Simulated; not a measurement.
# Al2O3 (R-3c):Sr_Al, thermodynamic levels from a 80-atom cell, part 2 of 2

Charge states of Sr_Al in Al2O3 (R-3c), set against the band edges. Model: a cell of 80 host atoms with 1 Al taken out and 1 Sr put in.

Place-levels on PBEsol runs: charge-transition levels and formation energies with image-charge correction and potential alignment at the atomic sites; PAW set soft_1.

So far: Starting point; The runs of each charge state; Levels against the band edges, PBEsol.

## Step 3: Levels against the band edges, PBEsol (continued)

Levels between the charges placed, in eV above the valence top:

|  | gap (eV) | (+1/0) | (0/−1) |
| --- | --- | --- | --- |
| PBEsol | 6.04 | 0.27 | 0.89 |

Corrections by state:

| charge | moment (μB) | image terms and alignment (eV) | band filling (eV) | ε used | over the lowest of its charge, as the program ranks them, band filling apart (eV) |
| --- | --- | --- | --- | --- | --- |
| +1 | 2.0 | 0.400 | - | principal values (9.66, 9.66, 11.75) | 0.000 |
| 0 | 1.0 | 0.000 | - | - | 0.000 |
| −1 | 0.0 | -0.005 | - | principal values (9.66, 9.66, 11.75) | 0.000 |
| +1 | 0.0 | 0.400 | - | principal values (9.66, 9.66, 11.75) | 0.101 |

The charged structures listed were also run neutral, and place-levels reads from each pair, by the potential or the spins, how wide the charge is by which they differ; that can be the carrier of either run.

| charge | rms radius (Å) | spread where it is widest against the cell (Å) | wide from (Å) | reading |
| --- | --- | --- | --- | --- |
| +1 | 3.7 | 2.14 | 1.36 | wide |
| −1 | 3.6 | 2.10 | 1.36 | wide |

The neutral runs of these pairs need not share the spin of the lowest neutral state, and very wide values only mean spread over the cell.

From the program's caveats on the states, each cut to its opening words:

- charge +1 (2 μB), −1: it parts from the run at its places by a charge that spreads by about 2.1 Å along one vector (1.4 Å or more is wide), by its potential at epsilon [3.29, 3.29, [...]
- charge +1 (2 μB): its alignment with the host at atomic sites is doubtful: the mean over the far sites moves by -0.0851 eV from their farther parts to their nearer, more than [...]
- charge +1 (2 μB): the far atoms show a dipole or second moment of the defect's charge, for which the correction takes or leaves out 0.191 eV: further moments aren't read, and [...]
- charge +1 (2 μB), 0 (1 μB): its displacements don't fall off away from the defect: farther atoms stand 0.025 Å off the host's places
- charge 0 (1 μB): its alignment with the host at atomic sites is doubtful: the mean over the far sites moves by -0.0993 eV from their farther parts to their nearer, more than [...]
- charge −1: its alignment with the host at atomic sites is doubtful: the mean over the far sites moves by -0.1091 eV from their farther parts to their nearer, more than [...]
- charge −1: its displacements don't fall off away from the defect: farther atoms stand 0.024 Å off the host's places
- charge +1: it parts from the run at its places by a charge that spreads by about 2.3 Å along one vector (1.4 Å or more is wide), by its potential at epsilon [3.29, 3.29, [...]
- charge +1: its alignment with the host at atomic sites is doubtful: the mean over the far sites moves by -0.0870 eV from their farther parts to their nearer, more than [...]
- charge +1: its displacements don't fall off away from the defect: farther atoms stand 0.023 Å off the host's places

Chemical potentials of the elements' reference phases, run alike. Formation energies (elemental references), with the Fermi level at the valence top and at the conduction bottom (gap 6.04 eV):

| charge | at valence top (eV) | at conduction bottom (eV) | correction included (eV) |
| --- | --- | --- | --- |
| +1 | 6.05 | 12.09 | 0.40 |
| 0 | 6.31 | 6.31 | 0.00 |
| −1 | 7.20 | 1.17 | 0.00 |

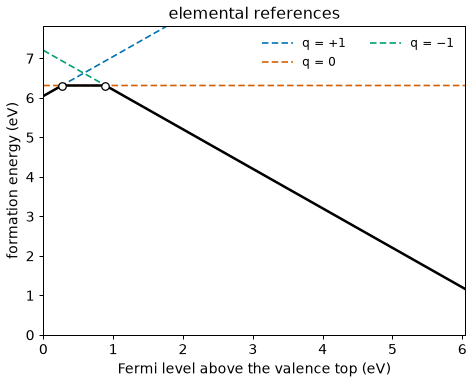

Formation energy against Fermi level; the thick line follows the lowest charge state and circles mark the transition levels.

Charge transition levels, in eV, zero at the valence-band top of the host:

|  | conduction bottom | valence top |
| --- | --- | --- |
| Sr_Al | 6.04 | 0.00 |

|  | level | energy (eV) |
| --- | --- | --- |
| Sr_Al | (+1/0) | 0.27 |
| Sr_Al | (0/−1) | 0.89 |

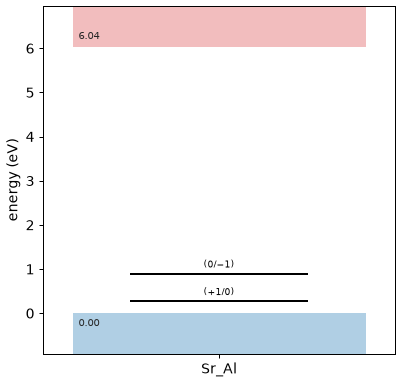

Charge transition levels. Shaded: valence and conduction bands.

## Step 4: The same at the relaxations' own k-points

The relaxations' own energies give the levels at their sampling, for comparison.

Contents of levels.relax_mesh.yaml:

```yaml
host:
  run: host.relax.run
states: [qm1.relax.run, q0_M1.relax.run, qp1.relax.run, qp1_M2.relax.run]
chemical_potentials:
  Al:
    energy: -524.554572
    dataset: <sha256 of the dataset>
  Sr:
    energy: -3492.234176
    dataset: "<sha256 of the dataset>"
```

Started as:

```console
$ dft place-levels levels.relax_mesh.yaml -- --threads 4 --pin off --max-ram 7536MiB
```

Output:

```text
(+1/0) 0.395 eV above the valence edge, 5.642 eV under the conduction edge
(0/-1) 0.962 eV above the valence edge, 5.074 eV under the conduction edge
formation energy of charge +1: +5.824 eV with the Fermi level at the valence edge
formation energy of charge 0: +6.219 eV with the Fermi level at the valence edge
formation energy of charge -1: +7.181 eV with the Fermi level at the valence edge
  edges by pbesol, gap 6.036 eV; the host is sampled to repeats of 9.55 Å
[... the lines on each state left out ...]
```

Wall time 0.16 s (4 threads of Arm Neoverse V1, shared host).

Levels between neighbouring charges, in eV above the valence top:

|  | gap (eV) | (+1/0) | (0/−1) |
| --- | --- | --- | --- |
| one point at (¼, ¼, ¼) | 6.04 | 0.39 | 0.96 |
| a 2×2×2 shifted mesh | 6.04 | 0.27 | 0.89 |

Going from one point at (¼, ¼, ¼) to a 2×2×2 shifted mesh moves the levels that carry no band-filling term by up to 0.13 eV and formation energies against the elements by up to 0.22 eV.

## Step 5: What came out

| Quantity | Value |
| --- | --- |
| gap of the host | 6.04 eV (PBEsol) |
| level (plus 1/0) | 0.27 eV above the valence top |
| level (0/minus 1) | 0.89 eV above the valence top |
| lowest of the charges placed, just above the valence top (0.02 eV) | +1 |
| lowest of the charges placed, just below the conduction bottom (0.02 eV) | −1 |
| lowest formation energy at mid-gap of the charges run, elemental references | 4.18 eV |

What this shows: Of the charges placed (−1, 0 and +1), the lowest changes at 0.27 eV (+1/0) and 0.89 eV (0/−1) above the valence top, in a gap of 6.04 eV. (+1/0) lies nearer to a band edge than the share of the finite-size correction in it (0.40 eV), and that correction holds for a localised charge alone. Charges above +1 and below −1 were not placed, so these runs say nothing of levels that involve them. States placed: +1 at 2 μB and 0 μB; 0 at 1 μB; −1 at 0 μB. Other spin states or structures, where not listed, weren't placed. Sr is taken at its element; compounds, which aren't counted here, bound the chemical potentials and would shift these formation energies. Going from one point at (¼, ¼, ¼) to a 2×2×2 shifted mesh moves the levels that carry no band-filling term by up to 0.13 eV and formation energies against the elements by up to 0.22 eV. The program doubts the alignment of potentials for at least one state, a sign that the cell is small. Keep in mind: PBEsol makes the gap too small and tends to spread out bound carriers; where a gas molecule sets a chemical potential or the host's formation energy, its binding is uncorrected; force components of up to 0.23 eV/Å remain in a run at the final settings.

Computed beside measured:

| quantity | measured | PBEsol |
| --- | --- | --- |
| band gap (least gap of the host; the measured gap is an optical one, which needn't be the least gap) (eV) | 8.7 | 6.04 (-2.66 eV) |

Measured values from pmc:5906618 (2018).

How well it matches: The band gap is off by -2.66 eV: a clear miss. Local and semilocal functionals usually give gaps below the measured ones. An optical gap can lie under the band gap by the exciton's binding. Zero-point and thermal motion shift the measured gap.

[Logs are printed without paths, hosts, clocks, repeated set-up lines and the standing remarks that a program may print on its own settings, such as how far it seeks lower states.]

[Hosts, paths, dates, database ids (printed as entryN), source tags and the programs' standing remarks are cut or masked in the printed files.]

[Where a table of states has a column of steps, it counts the stored structures, which are thinned; the runs took as many ionic steps or more.]

[A defect's name tells the site on which it was built; relaxed atoms can leave that site.]

[For some hosts the program warned that the k-mesh of the response run may be too coarse for force constants and the static dielectric constant; such warnings are not shown here.]
